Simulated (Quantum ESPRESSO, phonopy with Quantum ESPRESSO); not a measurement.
# MgS (Niningerite): vibrational entropy S against temperature, fitted and tested on a withheld row

System: MgS (Niningerite), 1 Mg and 1 S in the cell, space group Fm-3m. Cell as run: a = 3.629, b = 3.629, c = 3.629 Å, angles 60.0, 60.0, 60.0°, 2 atoms.

Method: DFT LDA, scalar-relativistic, plane waves, PseudoDojo norm-conserving pseudopotentials (Quantum ESPRESSO 7.5). Settings shared by all rows: cutoff 84 Ry, 6×6×6 k-mesh, fixed occupations, 2×2×2 q-mesh, acoustic sum rule “simple”, DOS mesh 15×15×15. These are harmonic frequencies at zero temperature: anharmonic shifts and linewidths and thermal expansion are left out. The q mesh stands for a supercell only 7.3 Å across, so branches between the solved wavevectors are rough.

Harmonic thermodynamic functions per atom, summed over the density of states scaled to three modes an atom; melting is ignored.

Computed values, one withheld:

```
temperature (K)  vibrational entropy S (J/mol-atom/K)
              0                                  0.00
             50                                  0.92
            100                                  5.63
            200                                 16.69
            300                                 25.30
            400                                 31.92
            500                                 37.21
            600                                 41.62
            700                                     ?
            800                                 48.64
            900                                 51.54
           1000                                 54.14
```

Q: What vibrational entropy S should the row at temperature = 700 K hold? Fit a suitable law to the other rows.

**Law.** At high temperature the harmonic entropy is S = 3R [ln(T/θ₀) + 1] + b/T², with kθ₀ the geometric mean of ħω, so S − 3R ln T is a straight line in 1/T² (3R = 24.943 J/(mol K), T in K). Only rows from 300 K up are used. In symbols, S − 3R ln T = c0 + c1 (10⁴/T²), with vibrational entropy S in J/mol-atom/K.

**Fit.** Least squares on 7 rows: the means are 0.0399084 for 10⁴/T² and -117.806 for S − 3R ln T; the sums about the means are Sxx = 0.00797109 and Sxy = 0.0941391. So c1 = Sxy/Sxx = 11.8101 and c0 = -117.806 − c1 × 0.0399084 = -118.277.

```
temperature (K)    10⁴/T²  S − 3R ln T  computed     fit  computed − fit
            300   0.11111    -116.9717     25.30  25.307          -0.007
            400    0.0625    -117.5275     31.92  31.909           0.011
            500      0.04    -117.8035     37.21  37.209           0.001
            600  0.027778    -117.9412     41.62  41.612           0.008
            800  0.015625    -118.0969     48.64  48.644          -0.004
            900  0.012346    -118.1349     51.54  51.544          -0.004
           1000      0.01    -118.1629     54.14  54.144          -0.004
```

The intercept is 3R (1 − ln θ₀), so θ₀ = exp(1 − c0/3R) = 312 K, or 217 cm⁻¹.

**Prediction.** At temperature = 700 K, 10⁴/T² = 0.020408, the fit gives S − 3R ln T = -118.0360, so the law predicts 45.370 J/mol-atom/K. The computed value is 45.37 J/mol-atom/K, within one unit of its last digit of the prediction. The row lies between fitted rows, so this is an interpolation.

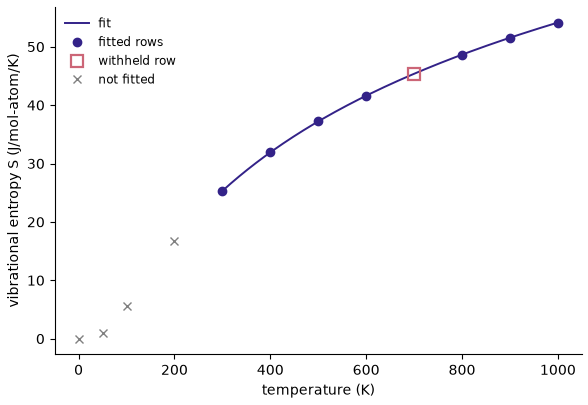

The rows, the fitted law and the withheld row.

Measured cost of this study's runs, whether or not they are used above (LDA, MgS, 2 atoms, k-mesh 6×6×6, cutoff 84 Ry), on shared hosts:

| program | run | q-mesh | hardware | wall time |
| --- | --- | --- | --- | --- |
| Quantum ESPRESSO's pw.x | SCF | – | 2 MPI ranks of Intel Xeon Platinum 8375C at 2.90GHz (Ice Lake) | 5.5 s |
| Quantum ESPRESSO's ph.x | phonons by linear response | 2×2×2 | 2 MPI ranks of Intel Xeon Platinum 8375C at 2.90GHz (Ice Lake) | 4.8 min |
| Quantum ESPRESSO's matdyn.x | phonon density of states | 2×2×2 | 1 thread of Intel Xeon Platinum 8375C at 2.90GHz (Ice Lake) | 4.2 s |

Each time is that of one step. Some steps read the files of earlier runs, which need not all be listed here.

[Host names and launcher messages were left out of these logs when they were recorded.]

[Logs are printed without paths, hosts, clocks, repeated set-up lines and the standing remarks that a program may print on its own settings, such as how far it seeks lower states.]

[Hosts, paths, dates, database ids (printed as entryN), source tags and the programs' standing remarks are cut or masked in the printed files.]
